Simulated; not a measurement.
# Optical spectrum of CaO (Lime), level by level

Aim: to see which settings the spectrum of CaO (Lime) depends on, and what each costs.

Program: an electronic-structure code. Level of theory: DFT, PBE, plane-wave PAW, default files, scalar-relativistic, independent-particle optical response without local fields. Results are calculated unless marked as measured.

In doubt: masses and optical values from hybrid runs of this build are listed as unsure, which bears on optical spectra.

### Step 1. The starting structure

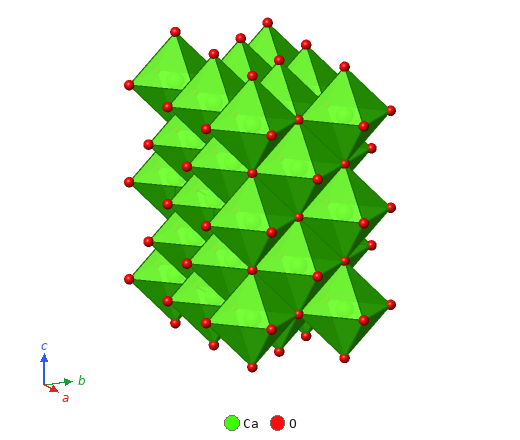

The cell as given, slightly off an axis (calcium green, oxygen red). 2×1×2 cells are drawn. This picture shows the conventional cell, with its axes. Some periodic images of atoms are drawn too.

### Step 2. Spectrum

The spectrum is a sum over vertical transitions between filled and empty bands at the fixed density, so many empty bands are needed.

input.yaml

```yaml
crystal:
  lattice:
    - [0.0, 2.4065, 2.4065]
    - [2.4065, 0.0, 2.4065]
    - [2.4065, 2.4065, 0.0]
  atoms:
    - { symbol: Ca, position: [0.0, 0.0, 0.0] }
    - { symbol: O, position: [0.5, 0.5, 0.5] }
kpoints:
  mp_grid: { grid: [8, 8, 8] }
scf:
  occupations: { method: fixed }
hamiltonian:
  xc: pbe
  pseudopotentials: { kind: paw }
output:
  optics:
    e_range: [0, 20]
    de: 0.05
    sigma: 0.15
    nscf_kmesh: { grid: [10, 10, 10] }
    bands: { spectra_wanted_up_to: 20 }
```

Launch:

```console
$ dft run input.yaml --threads 4 --pin off --max-ram 8192MiB --backend cpu --events-out ev --progress --plain --runs-dir out
```

Numbers of over 12 decimals in the logs are rounded to 6 here.

What it wrote:

```text
[...]
Crystal: 2 atoms, lattice volume = 27.873 Å³
Basis set: ecut = 420 eV, 537 PW (Γ)
Bands: 12, of which v1, the nominal top of the filled ones, is band 8 counted from 1 (7 counted from 0)
[...]
Space group: Fm-3m (ITA 225), of the structure as read, at distance tolerance 3.0e-5 Å
k-points: 29 of 512
[...]
preconditioner: auto → none  [insulator: Δε(μ)=3.655 eV  Ē_g=18.096 eV  n_scr=8 (ndim 8)  ℏωp=26.3 eV  f_vac=0.000  ε∞_Penn≈3.1]
[...]
SCF 1 converged in 10 iterations: F = -2387.721763 eV  dr2 = 1.65e-13
[...]
SCF converged after 10 iterations
Free energy (F): -2387.721763 eV
[...]
Fermi energy:    7.648918 eV
[...]
(head of the table of spectra)
# eps_inf(xx yy zz) = 3.919210 3.919210 3.919210
# eps_inf_bands = all
# eps_inf_summed_bands(xx yy zz) = 3.873021 3.873021 3.873021
# eps_inf_completed(xx yy zz) = 3.919210 3.919210 3.919210
# k_sum = mesh_cells
# eps2_relative_error = 0.0037
# eps_inf_relative_error = 0.0038
# f_sum_n_eff(xx yy zz) = 10.449350 10.449350 10.449350 of n_electrons = 16.000000
# f_sum_n_eff_momentum_only(xx yy zz) = 9.652366 9.652366 9.652366
# n_bands = 24
# n_bands_set_by = photon_energy
# valid_up_to_ev = 27.485161
# evaluated_top_ev = 72.200000
# all_electron_strengths = true
# band_completion = completed
# lanczos_steps = 7
# wanted_up_to_ev = 20.000000
# change_inside_cells = 0.0008 (estimated)
```

It took 2.2 s on 4 threads of Arm Neoverse V2, shared host; peak memory 0.49 GiB; 7.1 s of CPU time.

Read-outs, printed or worked out from the files:

```
electronic dielectric constant ε∞, mean over x, y and z (by symmetry where fewer were run) : 3.919
absorption onset, first axis (α over 10⁴ cm⁻¹, or the direct gap if that lies higher)      : 4.030 eV
main peak of Im epsilon, first axis                                                        : 9.508 eV
centre of weight of the strongest loss peak in the window                                  : 12.07 eV
least direct gap on the mesh                                                               : 4.030 eV
bands summed                                                                               : 24
spectra valid up to                                                                        : 27.49 eV
program's estimate of the k-sum error in Im epsilon                                        : 0.37 %
electrons in the f-sum                                                                     : 10.45
```

The Im ε, any direction has structure finer than the step of the table below, so its rows give means over 1 eV, whole bins alone (the curve runs from 0 to 20 eV). Peaks (eV: height): 8.4: 6.01, 9.5: 7.28, 14.9: 1.98.

The Im ε, any direction by photon energy; means over each step:

| photon energy (eV) | Im ε, any direction |
| --- | --- |
| 3 | 0 |
| 4 | 0.514 |
| 5 | 2.20 |
| 6 | 3.16 |
| 7 | 3.33 |
| 8 | 4.86 |
| 9 | 5.56 |
| 10 | 4.71 |
| 11 | 1.61 |
| 12 | 0.400 |
| 13 | 0.378 |
| 14 | 0.397 |
| 15 | 1.46 |
| 16 | 1.18 |
| 17 | 1.02 |
| 18 | 0.864 |
| 19 | 0.945 |

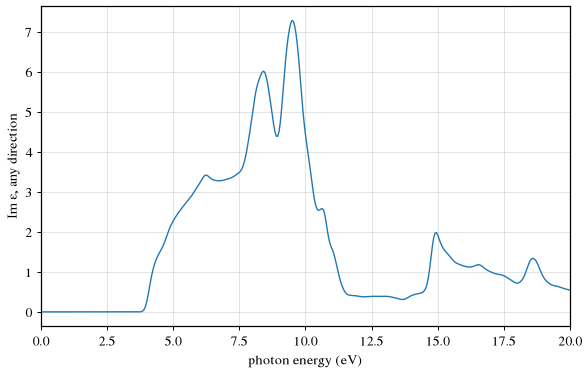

Im ε, any direction, plotted against photon energy.

### Step 3. Base functional on a coarse mesh, 8×8×8

A hybrid is affordable only on a coarse mesh and without interpolation, so the base functional is run as a yardstick in that way too.

input.yaml, the sections that differ from step 2:

```yaml
kpoints:
  mp_grid: { grid: [6, 6, 6] }
scf:
  occupations: { method: fixed }
  n_extra_bands: 12
output:
  optics:
    e_range: [0, 12]
    de: 0.05
    sigma: 0.2
    nscf_kmesh: { grid: [8, 8, 8] }
    kdotp_interpolation: "off"
    bands: scf
# crystal, hamiltonian: as in step 2
```

What it wrote:

```text
[...]
Crystal: 2 atoms, lattice volume = 27.873 Å³
Basis set: ecut = 420 eV, 537 PW (Γ)
Bands: 20, of which v1, the nominal top of the filled ones, is band 8 counted from 1 (7 counted from 0)
[...]
k-points: 16 of 216
[...]
SCF 1 converged in 10 iterations: F = -2387.721442 eV  dr2 = 9.42e-15
[...]
SCF converged after 10 iterations
Free energy (F): -2387.721442 eV
[...]
Fermi energy:    7.649196 eV
[...]
(head of the table of spectra)
# eps_inf(xx yy zz) = 3.838483 3.838483 3.838483
# eps_inf_bands = summed_by_request
# eps_inf_summed_bands(xx yy zz) = 3.838483 3.838483 3.838483
# k_sum = mesh_points (output.optics.kdotp_interpolation: off)
# eps_inf_relative_error = 0.0091
# f_sum_n_eff(xx yy zz) = 9.699760 9.699760 9.699760 of n_electrons = 16.000000
# f_sum_n_eff_momentum_only(xx yy zz) = 9.108807 9.108807 9.108807
# n_bands = 20
# valid_up_to_ev = 24.447271
# evaluated_top_ev = 66.100000
# all_electron_strengths = true
```

Elapsed: 0.82 s, on 4 threads; peak memory 0.25 GiB; 2.1 s of CPU time.

Numbers from this step:

| Quantity | Value |
| --- | --- |
| electronic dielectric constant ε∞, mean over x, y and z (by symmetry where fewer were run) | 3.838 |
| least direct gap on the mesh | 4.029 eV |
| bands summed | 20 |
| spectra valid up to | 24.45 eV |
| electrons in the f-sum | 9.700 |

The sum runs over mesh points 0.28 Å⁻¹ apart with no interpolation, so peaks are partly noise of the mesh and static values carry its error.

The runs together. Im ε against photon energy; read off at these points:

| photon energy (eV) | base run | base functional on a coarse mesh, 8×8×8 |
| --- | --- | --- |
| 3.0 | 0 | 0 |
| 4.0 | 0.243 | 0.507 |
| 5.0 | 2.27 | 1.94 |
| 6.0 | 3.21 | 2.83 |
| 7.0 | 3.31 | 3.63 |
| 8.0 | 4.97 | 5.63 |
| 8.4 | 6.01 | 5.09 |
| 9.0 | 4.49 | 4.47 |
| 9.5 | 7.28 | 7.52 |
| 10.0 | 4.44 | 4.80 |
| 11.0 | 1.59 | 1.62 |
| 12.0 | 0.391 | 0.610 |
| 13.0 | 0.389 | - |
| 14.0 | 0.406 | - |
| 15.0 | 1.92 | - |
| 16.0 | 1.14 | - |
| 17.0 | 1.000 | - |
| 18.0 | 0.717 | - |
| 18.6 | 1.34 | - |
| 19.0 | 0.865 | - |
| 20.0 | 0.545 | - |

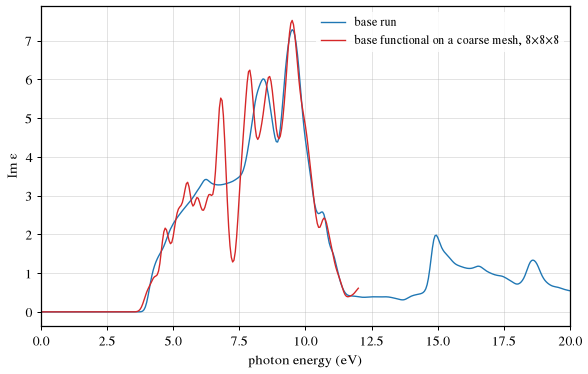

Im ε, plotted against photon energy.

ε∞ goes from 3.92 to 3.84 and the least direct gap stays at 4.03 eV, in 38 % of the base run's time. The lines are 0.2 eV wide here and 0.15 eV there, which moves peaks by itself. This run lacks the estimate for the higher bands; the summed bands alone gave 3.87 in the other.

### Step 4. Hybrid HSE06

With a share of exact exchange the empty bands move up; the electron-hole attraction is still left out at this level.

This step: DFT, HSE06, plane-wave PAW, default files, scalar-relativistic, independent-particle optical response without local fields.

input.yaml, as its differences from that of step 3:

```diff
@@ -14,3 +14,3 @@
 hamiltonian:
-  xc: pbe
+  xc: hse06
   pseudopotentials: { kind: paw }
@@ -22,3 +22,2 @@
     nscf_kmesh: { grid: [8, 8, 8] }
-    kdotp_interpolation: "off"
     bands: scf
```

What it wrote:

```text
[...]
Crystal: 2 atoms, lattice volume = 27.873 Å³
Basis set: ecut = 420 eV, 537 PW (Γ)
Bands: 20, of which v1, the nominal top of the filled ones, is band 8 counted from 1 (7 counted from 0)
[...]
k-points: 16 of 216
[...]
SCF 3 converged in 6 iterations: F = -2388.306147 eV  dr2 = 1.62e-12
[...]
SCF 4 converged in 2 iterations: F = -2388.306147 eV  dr2 = 2.68e-12
[...]
Free energy (F): -2388.306147 eV
[...]
Fermi energy:    6.584907 eV
[...]
(head of the table of spectra)
# eps_inf(xx yy zz) = 3.109157 3.109157 3.109157
# eps_inf_bands = summed_by_request
# eps_inf_summed_bands(xx yy zz) = 3.109157 3.109157 3.109157
# k_sum = mesh_points (a hybrid's exchange is known at the k-points alone)
# f_sum_n_eff(xx yy zz) = 10.847952 10.847952 10.847952 of n_electrons = 16.000000
# f_sum_n_eff_momentum_only(xx yy zz) = 8.106834 8.106834 8.106834
# n_bands = 20
# valid_up_to_ev = 19.251274
# evaluated_top_ev = 70.850000
# all_electron_strengths = true
```

Run time: 3 min. Hardware: 4 threads; peak memory 0.71 GiB.

Numbers from this step:

| Property | Result |
| --- | --- |
| electronic dielectric constant ε∞, mean over x, y and z (by symmetry where fewer were run) | 3.109 |
| least direct gap on the mesh | 5.736 eV |
| spectra valid up to | 19.25 eV |
| electrons in the f-sum | 10.85 |

The sum runs over mesh points 0.28 Å⁻¹ apart with no interpolation, so peaks are partly noise of the mesh and static values carry its error.

The Im ε has structure finer than the step of the table below, so its rows give means over 1 eV, whole bins alone (the curve runs from 0 to 12 eV). Peaks (eV: height): yardstick 6.8: 5.52, 7.9: 6.24, 8.7: 6.08, 9.5: 7.52; hybrid HSE06 7.1: 3.60, 8.6: 4.60, 9.8: 5.06, 10.5: 4.56, 11.8: 5.84.

The runs together. Im ε against photon energy; means over each step:

| photon energy (eV) | yardstick | hybrid HSE06 |
| --- | --- | --- |
| 3 | 1.6e-5 | 0 |
| 4 | 0.488 | 0 |
| 5 | 2.27 | 0.00556 |
| 6 | 2.91 | 0.761 |
| 7 | 3.24 | 2.11 |
| 8 | 5.02 | 2.62 |
| 9 | 5.68 | 2.64 |
| 10 | 4.75 | 4.22 |
| 11 | 1.57 | 3.96 |

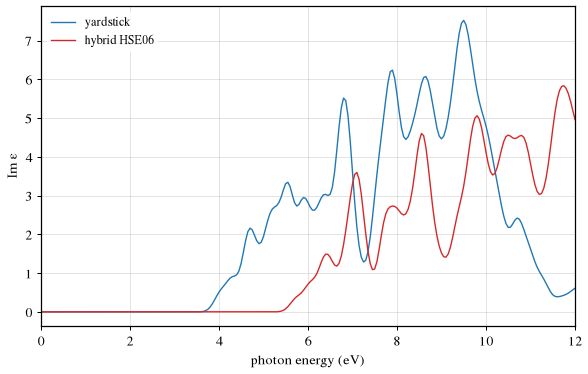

Im ε against photon energy.

Against “base functional on a coarse mesh, 8×8×8”: ε∞ goes from 3.84 to 3.11 and the least direct gap goes from 4.03 to 5.74 eV, at 217 times that run's time.

### Step 5. Functional LDA

The cell stays as it is, so only the potential changes with the functional.

This step: DFT, LDA, plane-wave PAW, default files, scalar-relativistic, independent-particle optical response without local fields.

input.yaml

```yaml
crystal:
  lattice:
    - [0.0, 2.4065, 2.4065]
    - [2.4065, 0.0, 2.4065]
    - [2.4065, 2.4065, 0.0]
  atoms:
    - { symbol: Ca, position: [0.0, 0.0, 0.0] }
    - { symbol: O, position: [0.5, 0.5, 0.5] }
kpoints:
  mp_grid: { grid: [8, 8, 8] }
scf:
  occupations: { method: fixed }
hamiltonian:
  xc: lda
  pseudopotentials: { kind: paw }
output:
  optics:
    e_range: [0, 20]
    de: 0.05
    sigma: 0.15
    nscf_kmesh: { grid: [10, 10, 10] }
    bands: { spectra_wanted_up_to: 20 }
```

What it wrote:

```text
[...]
Crystal: 2 atoms, lattice volume = 27.873 Å³
Basis set: ecut = 420 eV, 537 PW (Γ)
Bands: 12, of which v1, the nominal top of the filled ones, is band 8 counted from 1 (7 counted from 0)
[...]
k-points: 29 of 512
[...]
SCF 1 converged in 8 iterations: F = -2331.596076 eV  dr2 = 8.02e-13
[...]
SCF converged after 8 iterations
Free energy (F): -2331.596076 eV
[...]
Fermi energy:    7.239670 eV
[...]
(head of the table of spectra)
# eps_inf(xx yy zz) = 4.044511 4.044511 4.044511
# eps_inf_bands = all
# eps_inf_summed_bands(xx yy zz) = 3.998115 3.998115 3.998115
# eps_inf_completed(xx yy zz) = 4.044511 4.044511 4.044511
# k_sum = mesh_cells
# eps2_relative_error = 0.0037
# eps_inf_relative_error = 0.0039
# f_sum_n_eff(xx yy zz) = 10.435897 10.435897 10.435897 of n_electrons = 16.000000
# f_sum_n_eff_momentum_only(xx yy zz) = 9.709589 9.709589 9.709589
# n_bands = 24
# n_bands_set_by = photon_energy
# valid_up_to_ev = 27.208813
# evaluated_top_ev = 71.450000
# all_electron_strengths = true
# band_completion = completed
# lanczos_steps = 7
# wanted_up_to_ev = 20.000000
# change_inside_cells = 0.0009 (estimated)
```

Run time: 2.2 s. Hardware: 4 threads; peak memory 0.49 GiB; 7 s of CPU time.

This step gave:

```
electronic dielectric constant ε∞, mean over x, y and z (by symmetry where fewer were run) : 4.045
absorption onset, first axis (α over 10⁴ cm⁻¹, or the direct gap if that lies higher)      : 3.865 eV
main peak of Im epsilon, first axis                                                        : 9.499 eV
centre of weight of the strongest loss peak in the window                                  : 12.04 eV
least direct gap on the mesh                                                               : 3.865 eV
bands summed                                                                               : 24
spectra valid up to                                                                        : 27.21 eV
electrons in the f-sum                                                                     : 10.44
```

The Im ε has structure finer than the step of the table below, so its rows give means over 1 eV, whole bins alone (the curve runs from 0 to 20 eV). Peaks (eV: height): base run 8.4: 6.01, 9.5: 7.28, 14.9: 1.98; functional LDA 8.3: 5.96, 9.5: 7.20, 14.7: 2.07.

The runs together. Im ε against photon energy; means over each step:

| photon energy (eV) | base run | functional LDA |
| --- | --- | --- |
| 3 | 0 | 0 |
| 4 | 0.514 | 0.811 |
| 5 | 2.20 | 2.47 |
| 6 | 3.16 | 3.33 |
| 7 | 3.33 | 3.44 |
| 8 | 4.86 | 5.05 |
| 9 | 5.56 | 5.45 |
| 10 | 4.71 | 4.65 |
| 11 | 1.61 | 1.66 |
| 12 | 0.400 | 0.411 |
| 13 | 0.378 | 0.383 |
| 14 | 0.397 | 0.567 |
| 15 | 1.46 | 1.61 |
| 16 | 1.18 | 1.10 |
| 17 | 1.02 | 0.964 |
| 18 | 0.864 | 1.01 |
| 19 | 0.945 | 0.788 |

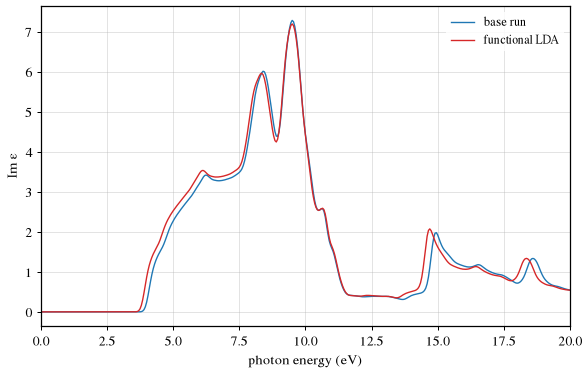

Im ε, plotted against photon energy.

ε∞ goes from 3.92 to 4.04, the least direct gap goes from 4.03 to 3.86 eV, the onset goes from 4.03 to 3.86 eV and the main peak hardly moves (9.508 to 9.499 eV), at about the same cost.

### Step 6. Functional r2SCAN

r2SCAN is a meta-GGA; through the kinetic-energy density it tends to open gaps somewhat over a GGA.

This step: DFT, r2SCAN, plane-wave PAW, default files, scalar-relativistic, independent-particle optical response without local fields.

input.yaml, as its differences from that of step 5:

```diff
@@ -13,3 +13,3 @@
 hamiltonian:
-  xc: lda
+  xc: r2scan
   pseudopotentials: { kind: paw }
```

What it wrote:

```text
[...]
Crystal: 2 atoms, lattice volume = 27.873 Å³
Basis set: ecut = 500 eV, 725 PW (Γ), exchange–correlation on 100×100×100 points (64 copies of the dense FFT grid, shifted against one another)
Bands: 12, of which v1, the nominal top of the filled ones, is band 8 counted from 1 (7 counted from 0)
[...]
k-points: 29 of 512
[...]
SCF 1 converged in 8 iterations: F = -2394.093002 eV  dr2 = 3.19e-12
[...]
SCF converged after 8 iterations
Free energy (F): -2394.093002 eV
[...]
Fermi energy:    7.306467 eV
[...]
(head of the table of spectra)
# eps_inf(xx yy zz) = 3.557814 3.557814 3.557814
# eps_inf_bands = all
# eps_inf_summed_bands(xx yy zz) = 3.512358 3.512358 3.512358
# eps_inf_completed(xx yy zz) = 3.557814 3.557814 3.557814
# k_sum = mesh_cells
# eps2_relative_error = 0.0030
# eps_inf_relative_error = 0.0039
# f_sum_n_eff(xx yy zz) = 10.918918 10.918918 10.918918 of n_electrons = 16.000000
# f_sum_n_eff_momentum_only(xx yy zz) = 9.236741 9.236741 9.236741
# n_bands = 24
# n_bands_set_by = photon_energy
# valid_up_to_ev = 29.091795
# evaluated_top_ev = 75.100000
# all_electron_strengths = true
# band_completion = completed
# lanczos_steps = 7
# wanted_up_to_ev = 20.000000
# change_inside_cells = 0.0008 (estimated)
```

It took 4.5 s on 4 threads; peak memory 0.57 GiB; 16 s of CPU time.

Read-outs, printed or worked out from the files:

* electronic dielectric constant ε∞, mean over x, y and z (by symmetry where fewer were run): 3.558
* absorption onset, first axis (α over 10⁴ cm⁻¹, or the direct gap if that lies higher): 4.579 eV
* main peak of Im epsilon, first axis: 10.24 eV
* centre of weight of the strongest loss peak in the window: 12.77 eV
* least direct gap on the mesh: 4.579 eV
* spectra valid up to: 29.09 eV
* program's estimate of the k-sum error in Im epsilon: 0.3 %
* electrons in the f-sum: 10.92

(Part 1 of 2 ends here.)

[Logs are printed without paths, hosts, clocks, repeated set-up lines and the standing remarks that a program may print on its own settings, such as how far it seeks lower states.]

[Hosts, paths, dates, database ids (printed as entryN), source tags and the programs' standing remarks are cut or masked in the printed files.]
